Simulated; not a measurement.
# CHN (singlet): RKS PBE0, RPA-PBE over a scan of the distance N1–C2, 6-31G

Aim: run CHN (singlet) with these functionals over a scan of the distance N1–C2, and hold them against the top wave-function level at the same points.

Computed with an electronic-structure code, Gaussian basis. Level: 6-31G, all electrons in the functionals, frozen cores in the correlation of double hybrids and RPA.

To be run: RKS PBE0, RPA-PBE, at 0.937 Å; 1.032 Å; 1.146 Å; 1.251 Å; 1.383 Å; 1.582 Å; 1.857 Å; 2.149 Å; 2.523 Å; 3.060 Å; 3.813 Å (not every functional at every point).

27 further runs of the same task are left out: 1 for a known fault of the program, 23 that didn't finish, 3 set aside as unsound or not needed.

### 1 The geometry

The geometry derives from a PBE0/def2-TZVP stationary point (not a proven minimum). One bond is set to the value named and the two fragments are kept rigid.

3 atoms, charge 0, spin multiplicity 1.

Atoms are counted from 1 here; the program's logs count them from 0.

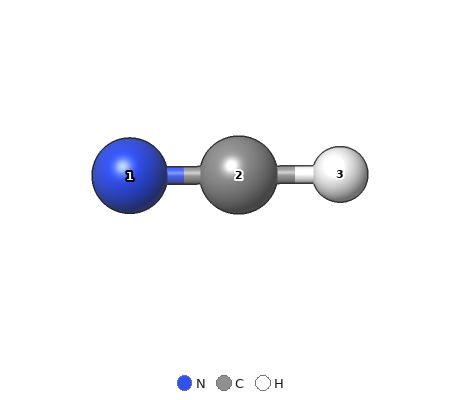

The structure; nitrogen blue, carbon grey, hydrogen white; atoms are numbered from 1 in the order of the file.

No dispersion term is added.

The geometry shown and the zero of energy belong to the point 1.146 Å. The yardstick, FCI, and other wave-function levels (R restricted, U unrestricted, valence and pair active spaces) come from earlier runs.

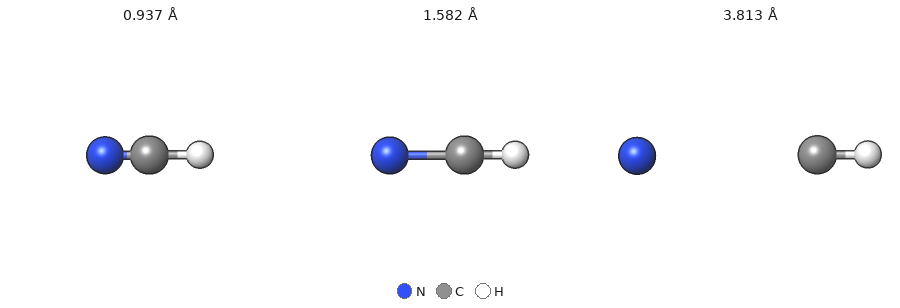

Three points of the scan; sticks are drawn by distance.

### 2 RKS PBE0, 1.251 Å

in.yaml

```yaml
crystal:
  periodic: [false, false, false]
  atoms:
    - {symbol: N, position_ang: [0.000000, 0.000000, 1.190242]}
    - {symbol: C, position_ang: [0.000000, 0.000000, -0.060758]}
    - {symbol: H, position_ang: [0.000000, 0.000000, -1.129483]}
basis:
  gaussian: {orbitals: 6-31G}
hamiltonian: {xc: {name: PBE0}}
```

Launch:

```
$ dft run in.yaml --threads 1 --pin off --events-out ev --progress --plain --max-ram 2393MiB
```

What it wrote:

```text
Functional definition: PBE0
  name "PBE0"
  cite "Adamo & Barone, J. Chem. Phys. 110, 6158 (1999) doi:10.1063/1.478522"
  cite "Perdew, Burke & Ernzerhof, Phys. Rev. Lett. 77, 3865 (1996) doi:10.1103/PhysRevLett.77.3865"
  parent pbe
  parameter a = 0.25
  parameter kappa = 0.804
  parameter beta = 0.06672455060314922
  exchange = (1 - a)*pbe_x(kappa = kappa, mu = beta*pi^2/3) + a*exact_x
  correlation = pbe_c(beta = beta)
291 factors; integrals over basis functions are off by at most 2.3e-4 eV
mean field evaluation 1: about -2535.4527 eV, gradient 3.2e1 eV
mean field evaluation 2: about -2524.5598 eV, gradient 7.4e1 eV
mean field evaluation 4: about -2537.8051 eV, gradient 1.1e0 eV
mean field evaluation 8: about -2537.8097 eV, gradient 4.2e-3 eV
a density is far from that of the atoms, so the factors are made again for it
309 factors; integrals over basis functions are off by at most 4.7e-5 eV
mean field evaluation 16: about -2537.8097 eV, gradient 1.1e-5 eV
mean field -2537.80973489 eV, -93.2627875679 hartree, gradient 1.1e-5 eV, S^2 0.000000; 0 other end points of the search recorded, 0 dependent functions left out
reference -2537.80974505 eV, -93.2627879412 hartree; 7, 7 occupied and 13, 13 virtual orbitals, 309 factors
Total energy: -2537.80974505 eV, -93.2627879412 hartree
```

Run time: 0.42 s. Hardware: 1 thread of Arm Neoverse V1, shared host.

### 3 RKS PBE0, 1.383 Å

in.yaml

```yaml
crystal:
  periodic: [false, false, false]
  atoms:
    - {symbol: N, position_ang: [0.000000, 0.000000, 1.278242]}
    - {symbol: C, position_ang: [0.000000, 0.000000, -0.104758]}
    - {symbol: H, position_ang: [0.000000, 0.000000, -1.173483]}
basis:
  gaussian: {orbitals: 6-31G}
hamiltonian: {xc: {name: PBE0}}
```

Same command.

What it wrote, cut to the lines that bear on the results:

```text
Functional definition: PBE0
  name "PBE0"
  cite "Adamo & Barone, J. Chem. Phys. 110, 6158 (1999) doi:10.1063/1.478522"
  cite "Perdew, Burke & Ernzerhof, Phys. Rev. Lett. 77, 3865 (1996) doi:10.1103/PhysRevLett.77.3865"
  parent pbe
[...]
291 factors; integrals over basis functions are off by at most 2.4e-4 eV
[...]
a density is far from that of the atoms, so the factors are made again for it
311 factors; integrals over basis functions are off by at most 4.4e-5 eV
[...]
mean field -2536.32061243 eV, -93.2080633270 hartree, gradient 1.3e-5 eV, S^2 0.000000; 0 other end points of the search recorded, 0 dependent functions left out
reference -2536.32062294 eV, -93.2080637130 hartree; 7, 7 occupied and 13, 13 virtual orbitals, 311 factors
Total energy: -2536.32062294 eV, -93.2080637130 hartree
```

Run time: 0.42 s. Hardware: 1 thread of Arm Neoverse V1, shared host.

### 4 RKS PBE0, 1.582 Å

in.yaml

```yaml
crystal:
  periodic: [false, false, false]
  atoms:
    - {symbol: N, position_ang: [0.000000, 0.000000, 1.410908]}
    - {symbol: C, position_ang: [0.000000, 0.000000, -0.171092]}
    - {symbol: H, position_ang: [0.000000, 0.000000, -1.239817]}
basis:
  gaussian: {orbitals: 6-31G}
hamiltonian: {xc: {name: PBE0}}
```

Same command.

What it wrote:

```text
Functional definition: PBE0
  name "PBE0"
  cite "Adamo & Barone, J. Chem. Phys. 110, 6158 (1999) doi:10.1063/1.478522"
  cite "Perdew, Burke & Ernzerhof, Phys. Rev. Lett. 77, 3865 (1996) doi:10.1103/PhysRevLett.77.3865"
  parent pbe
  parameter a = 0.25
  parameter kappa = 0.804
  parameter beta = 0.06672455060314922
  exchange = (1 - a)*pbe_x(kappa = kappa, mu = beta*pi^2/3) + a*exact_x
  correlation = pbe_c(beta = beta)
291 factors; integrals over basis functions are off by at most 2.6e-4 eV
mean field evaluation 1: about -2530.0489 eV, gradient 3.8e1 eV
mean field evaluation 2: about -2485.3662 eV, gradient 1.2e2 eV
mean field evaluation 4: about -2532.6377 eV, gradient 1.9e1 eV
mean field evaluation 8: about -2533.4047 eV, gradient 4.8e-2 eV
mean field evaluation 16: about -2533.4047 eV, gradient 5.8e-6 eV
mean field -2533.40474217 eV, -93.1009070712 hartree, gradient 5.8e-6 eV, S^2 0.000000; 0 other end points of the search recorded, 0 dependent functions left out
reference -2533.40475296 eV, -93.1009074677 hartree; 7, 7 occupied and 13, 13 virtual orbitals, 291 factors
Total energy: -2533.40475296 eV, -93.1009074677 hartree
```

Run time: 0.27 s. Hardware: 1 thread of Arm Neoverse V1, shared host.

### 5 RKS PBE0, 1.857 Å

in.yaml

```yaml
crystal:
  periodic: [false, false, false]
  atoms:
    - {symbol: N, position_ang: [0.000000, 0.000000, 1.594242]}
    - {symbol: C, position_ang: [0.000000, 0.000000, -0.262758]}
    - {symbol: H, position_ang: [0.000000, 0.000000, -1.331483]}
basis:
  gaussian: {orbitals: 6-31G}
hamiltonian: {xc: {name: PBE0}}
```

Same command.

What it wrote:

```text
Functional definition: PBE0
  name "PBE0"
  cite "Adamo & Barone, J. Chem. Phys. 110, 6158 (1999) doi:10.1063/1.478522"
  cite "Perdew, Burke & Ernzerhof, Phys. Rev. Lett. 77, 3865 (1996) doi:10.1103/PhysRevLett.77.3865"
  parent pbe
  parameter a = 0.25
  parameter kappa = 0.804
  parameter beta = 0.06672455060314922
  exchange = (1 - a)*pbe_x(kappa = kappa, mu = beta*pi^2/3) + a*exact_x
  correlation = pbe_c(beta = beta)
291 factors; integrals over basis functions are off by at most 2.8e-4 eV
mean field evaluation 1: about -2523.5327 eV, gradient 5.0e1 eV
mean field evaluation 2: about -2443.3597 eV, gradient 1.3e2 eV
mean field evaluation 4: about -2517.3242 eV, gradient 6.9e1 eV
mean field evaluation 8: about -2529.7171 eV, gradient 5.0e-2 eV
mean field -2529.71712800 eV, -92.9653897503 hartree, gradient 1.1e-5 eV, S^2 0.000000; 0 other end points of the search recorded, 0 dependent functions left out
reference -2529.71713884 eV, -92.9653901483 hartree; 7, 7 occupied and 13, 13 virtual orbitals, 291 factors
Total energy: -2529.71713884 eV, -92.9653901483 hartree
```

Run time: 0.33 s. Hardware: 1 thread of Arm Neoverse V1, shared host.

### 6 RKS PBE0, 2.149 Å

in.yaml

```yaml
crystal:
  periodic: [false, false, false]
  atoms:
    - {symbol: N, position_ang: [0.000000, 0.000000, 1.788908]}
    - {symbol: C, position_ang: [0.000000, 0.000000, -0.360092]}
    - {symbol: H, position_ang: [0.000000, 0.000000, -1.428817]}
basis:
  gaussian: {orbitals: 6-31G}
hamiltonian: {xc: {name: PBE0}}
```

The command is unchanged.

What it wrote:

```text
Functional definition: PBE0
  name "PBE0"
  cite "Adamo & Barone, J. Chem. Phys. 110, 6158 (1999) doi:10.1063/1.478522"
  cite "Perdew, Burke & Ernzerhof, Phys. Rev. Lett. 77, 3865 (1996) doi:10.1103/PhysRevLett.77.3865"
  parent pbe
  parameter a = 0.25
  parameter kappa = 0.804
  parameter beta = 0.06672455060314922
  exchange = (1 - a)*pbe_x(kappa = kappa, mu = beta*pi^2/3) + a*exact_x
  correlation = pbe_c(beta = beta)
291 factors; integrals over basis functions are off by at most 2.8e-4 eV
mean field evaluation 1: about -2516.2577 eV, gradient 6.1e1 eV
mean field evaluation 2: about -2413.9318 eV, gradient 1.4e2 eV
mean field evaluation 4: about -2517.9673 eV, gradient 5.8e1 eV
mean field evaluation 8: about -2523.7675 eV, gradient 3.3e1 eV
mean field evaluation 16: about -2525.3077 eV, gradient 1.5e1 eV
mean field -2526.87648889 eV, -92.8609981884 hartree, gradient 8.2e-5 eV, S^2 0.000000; 1 other end points of the search recorded, 0 dependent functions left out
reference -2526.87649996 eV, -92.8609985952 hartree; 7, 7 occupied and 13, 13 virtual orbitals, 291 factors
Total energy: -2526.87649996 eV, -92.8609985952 hartree
```

Wall time 0.36 s (1 thread of Arm Neoverse V1, shared host).

### 7 RKS PBE0, 2.523 Å

in.yaml

```yaml
crystal:
  periodic: [false, false, false]
  atoms:
    - {symbol: N, position_ang: [0.000000, 0.000000, 2.038242]}
    - {symbol: C, position_ang: [0.000000, 0.000000, -0.484758]}
    - {symbol: H, position_ang: [0.000000, 0.000000, -1.553483]}
basis:
  gaussian: {orbitals: 6-31G}
hamiltonian: {xc: {name: PBE0}}
```

Launched as before.

What it wrote, cut to the lines that bear on the results:

```text
Functional definition: PBE0
  name "PBE0"
  cite "Adamo & Barone, J. Chem. Phys. 110, 6158 (1999) doi:10.1063/1.478522"
  cite "Perdew, Burke & Ernzerhof, Phys. Rev. Lett. 77, 3865 (1996) doi:10.1103/PhysRevLett.77.3865"
  parent pbe
[...]
291 factors; integrals over basis functions are off by at most 3.0e-4 eV
[...]
mean field -2524.78274372 eV, -92.7840544724 hartree, gradient 9.6e-6 eV, S^2 0.000000; 2 other end points of the search recorded, 0 dependent functions left out
reference -2524.78275595 eV, -92.7840549221 hartree; 7, 7 occupied and 13, 13 virtual orbitals, 291 factors
Total energy: -2524.78275595 eV, -92.7840549221 hartree
```

Run time: 0.48 s. Hardware: 1 thread of Arm Neoverse V1, shared host.

### 8 RKS PBE0, 3.060 Å

in.yaml

```yaml
crystal:
  periodic: [false, false, false]
  atoms:
    - {symbol: N, position_ang: [0.000000, 0.000000, 2.396242]}
    - {symbol: C, position_ang: [0.000000, 0.000000, -0.663758]}
    - {symbol: H, position_ang: [0.000000, 0.000000, -1.732483]}
basis:
  gaussian: {orbitals: 6-31G}
hamiltonian: {xc: {name: PBE0}}
```

The command is unchanged.

What it wrote, cut to the lines that bear on the results:

```text
Functional definition: PBE0
  name "PBE0"
  cite "Adamo & Barone, J. Chem. Phys. 110, 6158 (1999) doi:10.1063/1.478522"
  cite "Perdew, Burke & Ernzerhof, Phys. Rev. Lett. 77, 3865 (1996) doi:10.1103/PhysRevLett.77.3865"
  parent pbe
[...]
291 factors; integrals over basis functions are off by at most 3.1e-4 eV
[...]
mean field -2523.63976713 eV, -92.7420508577 hartree, gradient 1.8e-5 eV, S^2 0.000000; 3 other end points of the search recorded, 0 dependent functions left out
reference -2523.63978028 eV, -92.7420513408 hartree; 7, 7 occupied and 13, 13 virtual orbitals, 291 factors
Total energy: -2523.63978028 eV, -92.7420513408 hartree
```

Wall time 0.57 s (1 thread of Arm Neoverse V1, shared host).

### 9 RKS PBE0, 3.813 Å

in.yaml

```yaml
crystal:
  periodic: [false, false, false]
  atoms:
    - {symbol: N, position_ang: [0.000000, 0.000000, 2.898242]}
    - {symbol: C, position_ang: [0.000000, 0.000000, -0.914758]}
    - {symbol: H, position_ang: [0.000000, 0.000000, -1.983483]}
basis:
  gaussian: {orbitals: 6-31G}
hamiltonian: {xc: {name: PBE0}}
```

Launched as before.

What it wrote, cut to the lines that bear on the results:

```text
Functional definition: PBE0
  name "PBE0"
  cite "Adamo & Barone, J. Chem. Phys. 110, 6158 (1999) doi:10.1063/1.478522"
  cite "Perdew, Burke & Ernzerhof, Phys. Rev. Lett. 77, 3865 (1996) doi:10.1103/PhysRevLett.77.3865"
  parent pbe
[...]
291 factors; integrals over basis functions are off by at most 3.1e-4 eV
[...]
mean field -2523.18365407 eV, -92.7252890116 hartree, gradient 1.4e-6 eV, S^2 0.000000; 3 other end points of the search recorded, 0 dependent functions left out
reference -2523.18366862 eV, -92.7252895466 hartree; 7, 7 occupied and 13, 13 virtual orbitals, 291 factors
Total energy: -2523.18366862 eV, -92.7252895466 hartree
```

Wall time 0.66 s (1 thread of Arm Neoverse V1, shared host).

### 10 RPA-PBE, 0.937 Å

in.yaml

```yaml
crystal:
  periodic: [false, false, false]
  atoms:
    - {symbol: N, position_ang: [0.000000, 0.000000, -0.980908]}
    - {symbol: C, position_ang: [0.000000, 0.000000, -0.043908]}
    - {symbol: H, position_ang: [0.000000, 0.000000, 1.024817]}
basis:
  gaussian: {orbitals: 6-31G}
hamiltonian: {xc: {name: PBE}}
correlation: {method: rpa, electrons: outside_noble_gas}
```

The command is unchanged.

What it wrote, cut to the lines that bear on the results:

```text
Functional definition: PBE
  name "PBE"
  cite "Perdew, Burke & Ernzerhof, Phys. Rev. Lett. 77, 3865 (1996) doi:10.1103/PhysRevLett.77.3865"
  parent pbe
[...]
291 factors; integrals over basis functions are off by at most 2.1e-4 eV
[...]
a density is far from that of the atoms, so the factors are made again for it
313 factors; integrals over basis functions are off by at most 2.5e-5 eV
[...]
mean field -2532.56220579 eV, -93.0699444306 hartree, gradient 1.5e-6 eV, S^2 0.000000; 1 other end points of the search recorded, 0 dependent functions left out
2 core orbitals not correlated: weight in the atoms' cores, before any rotation towards them, 1.000 or more for the frozen orbitals, at most 0.000 for the correlated occupied ones
reference -2520.94958491 eV, -92.6431884844 hartree; 5, 5 occupied and 13, 13 virtual orbitals, 313 factors
Total energy: -2527.88886681 eV, -92.8982023906 hartree
```

Run time: 0.66 s. Hardware: 1 thread of Arm Neoverse V1, shared host.

### 11 RPA-PBE, 1.032 Å

in.yaml

```yaml
crystal:
  periodic: [false, false, false]
  atoms:
    - {symbol: N, position_ang: [0.000000, 0.000000, -1.044242]}
    - {symbol: C, position_ang: [0.000000, 0.000000, -0.012242]}
    - {symbol: H, position_ang: [0.000000, 0.000000, 1.056483]}
basis:
  gaussian: {orbitals: 6-31G}
hamiltonian: {xc: {name: PBE}}
correlation: {method: rpa, electrons: outside_noble_gas}
```

Launched as before.

What it wrote, cut to the lines that bear on the results:

```text
Functional definition: PBE
  name "PBE"
  cite "Perdew, Burke & Ernzerhof, Phys. Rev. Lett. 77, 3865 (1996) doi:10.1103/PhysRevLett.77.3865"
  parent pbe
[...]
291 factors; integrals over basis functions are off by at most 2.2e-4 eV
[...]
a density is far from that of the atoms, so the factors are made again for it
313 factors; integrals over basis functions are off by at most 2.8e-5 eV
[...]
mean field -2536.60921397 eV, -93.2186692378 hartree, gradient 1.6e-6 eV, S^2 0.000000; 1 other end points of the search recorded, 0 dependent functions left out
2 core orbitals not correlated: weight in the atoms' cores, before any rotation towards them, 1.000 or more for the frozen orbitals, at most 0.000 for the correlated occupied ones
reference -2524.62438420 eV, -92.7782348676 hartree; 5, 5 occupied and 13, 13 virtual orbitals, 313 factors
Total energy: -2532.12078098 eV, -93.0537223678 hartree
```

Run time: 0.66 s. Hardware: 1 thread of Arm Neoverse V1, shared host.

### 12 RPA-PBE, 1.146 Å

in.yaml

```yaml
crystal:
  periodic: [false, false, false]
  atoms:
    - {symbol: N, position_ang: [0.000000, 0.000000, 1.119979]}
    - {symbol: C, position_ang: [0.000000, 0.000000, -0.025627]}
    - {symbol: H, position_ang: [0.000000, 0.000000, -1.094352]}
basis:
  gaussian: {orbitals: 6-31G}
hamiltonian: {xc: {name: PBE}}
correlation: {method: rpa, electrons: outside_noble_gas}
```

Same command.

What it wrote, cut to the lines that bear on the results:

```text
Functional definition: PBE
  name "PBE"
  cite "Perdew, Burke & Ernzerhof, Phys. Rev. Lett. 77, 3865 (1996) doi:10.1103/PhysRevLett.77.3865"
  parent pbe
[...]
291 factors; integrals over basis functions are off by at most 2.2e-4 eV
[...]
a density is far from that of the atoms, so the factors are made again for it
314 factors; integrals over basis functions are off by at most 3.7e-5 eV
[...]
mean field -2538.23694291 eV, -93.2784871732 hartree, gradient 1.9e-6 eV, S^2 0.000000; 1 other end points of the search recorded, 0 dependent functions left out
2 core orbitals not correlated: weight in the atoms' cores, before any rotation towards them, 1.000 or more for the frozen orbitals, at most 0.000 for the correlated occupied ones
reference -2525.71751355 eV, -92.8184066301 hartree; 5, 5 occupied and 13, 13 virtual orbitals, 314 factors
Total energy: -2533.92550592 eV, -93.1200447861 hartree
```

Run time: 0.75 s. Hardware: 1 thread of Arm Neoverse V1, shared host.

### 13 RPA-PBE, 1.251 Å

in.yaml

```yaml
crystal:
  periodic: [false, false, false]
  atoms:
    - {symbol: N, position_ang: [0.000000, 0.000000, 1.190242]}
    - {symbol: C, position_ang: [0.000000, 0.000000, -0.060758]}
    - {symbol: H, position_ang: [0.000000, 0.000000, -1.129483]}
basis:
  gaussian: {orbitals: 6-31G}
magnetization: {spin_polarized: true, initial_magnetization: 0}
hamiltonian: {xc: {name: PBE}}
correlation: {method: rpa, electrons: outside_noble_gas}
```

Launched as before.

What it wrote, cut to the lines that bear on the results:

```text
Functional definition: PBE
  name "PBE"
  cite "Perdew, Burke & Ernzerhof, Phys. Rev. Lett. 77, 3865 (1996) doi:10.1103/PhysRevLett.77.3865"
  parent pbe
[...]
291 factors; integrals over basis functions are off by at most 2.3e-4 eV
[...]
a density is far from that of the atoms, so the factors are made again for it
307 factors; integrals over basis functions are off by at most 4.7e-5 eV
[...]
mean field -2538.07008621 eV, -93.2723553023 hartree, gradient 1.4e-6 eV, S^2 0.000000; 1 other end points of the search recorded, 0 dependent functions left out
2 core orbitals not correlated: weight in the atoms' cores, before any rotation towards them, 1.000 or more for the frozen orbitals, at most 0.000 for the correlated occupied ones
reference -2524.98939010 eV, -92.7916485869 hartree; 5, 5 occupied and 13, 13 virtual orbitals, 307 factors
Total energy: -2533.90382226 eV, -93.1192479264 hartree
```

Wall time 0.84 s (1 thread of Arm Neoverse V1, shared host).

From the report: ⟨S²⟩ of the determinant 0.000 (pure singlet: 0.00).

From 1.146 Å: +0.5 kcal/mol.

### 14 RPA-PBE, 1.383 Å

in.yaml

```yaml
crystal:
  periodic: [false, false, false]
  atoms:
    - {symbol: N, position_ang: [0.000000, 0.000000, 1.278242]}
    - {symbol: C, position_ang: [0.000000, 0.000000, -0.104758]}
    - {symbol: H, position_ang: [0.000000, 0.000000, -1.173483]}
basis:
  gaussian: {orbitals: 6-31G}
magnetization: {spin_polarized: true, initial_magnetization: 0}
hamiltonian: {xc: {name: PBE}}
correlation: {method: rpa, electrons: outside_noble_gas}
```

Launched as before.

What it wrote, cut to the lines that bear on the results:

```text
Functional definition: PBE
  name "PBE"
  cite "Perdew, Burke & Ernzerhof, Phys. Rev. Lett. 77, 3865 (1996) doi:10.1103/PhysRevLett.77.3865"
  parent pbe
[...]
291 factors; integrals over basis functions are off by at most 2.4e-4 eV
[...]
a density is far from that of the atoms, so the factors are made again for it
311 factors; integrals over basis functions are off by at most 4.4e-5 eV
[...]
mean field -2536.80241808 eV, -93.2257693582 hartree, gradient 1.3e-6 eV, S^2 0.000000; 1 other end points of the search recorded, 0 dependent functions left out
2 core orbitals not correlated: weight in the atoms' cores, before any rotation towards them, 1.000 or more for the frozen orbitals, at most 0.000 for the correlated occupied ones
reference -2522.97252973 eV, -92.7175303353 hartree; 5, 5 occupied and 13, 13 virtual orbitals, 311 factors
Total energy: -2532.81979046 eV, -93.0794104923 hartree
```

It took 0.84 s on 1 thread of Arm Neoverse V1, shared host.

From the report: ⟨S²⟩ of the determinant 0.000 (pure singlet: 0.00).

From 1.146 Å: +25.5 kcal/mol.

### 15 RPA-PBE, 1.582 Å

in.yaml

```yaml
crystal:
  periodic: [false, false, false]
  atoms:
    - {symbol: N, position_ang: [0.000000, 0.000000, 1.410908]}
    - {symbol: C, position_ang: [0.000000, 0.000000, -0.171092]}
    - {symbol: H, position_ang: [0.000000, 0.000000, -1.239817]}
basis:
  gaussian: {orbitals: 6-31G}
magnetization: {spin_polarized: true, initial_magnetization: 0}
hamiltonian: {xc: {name: PBE}}
correlation: {method: rpa, electrons: outside_noble_gas}
```

Same command.

What it wrote, cut to the lines that bear on the results:

```text
Functional definition: PBE
  name "PBE"
  cite "Perdew, Burke & Ernzerhof, Phys. Rev. Lett. 77, 3865 (1996) doi:10.1103/PhysRevLett.77.3865"
  parent pbe
[...]
291 factors; integrals over basis functions are off by at most 2.6e-4 eV
[...]
mean field -2534.21107148 eV, -93.1305391268 hartree, gradient 7.8e-7 eV, S^2 0.000000; 4 other end points of the search recorded, 0 dependent functions left out
2 core orbitals not correlated: weight in the atoms' cores, before any rotation towards them, 1.000 or more for the frozen orbitals, at most 0.000 for the correlated occupied ones
reference -2519.26888705 eV, -92.5814239774 hartree; 5, 5 occupied and 13, 13 virtual orbitals, 291 factors
Total energy: -2530.55659076 eV, -92.9962394377 hartree
```

Wall time 0.9 s (1 thread of Arm Neoverse V1, shared host).

From the report: ⟨S²⟩ of the determinant 0.000 (pure singlet: 0.00).

From 1.146 Å: +77.7 kcal/mol.

[end of part 1 of 2]
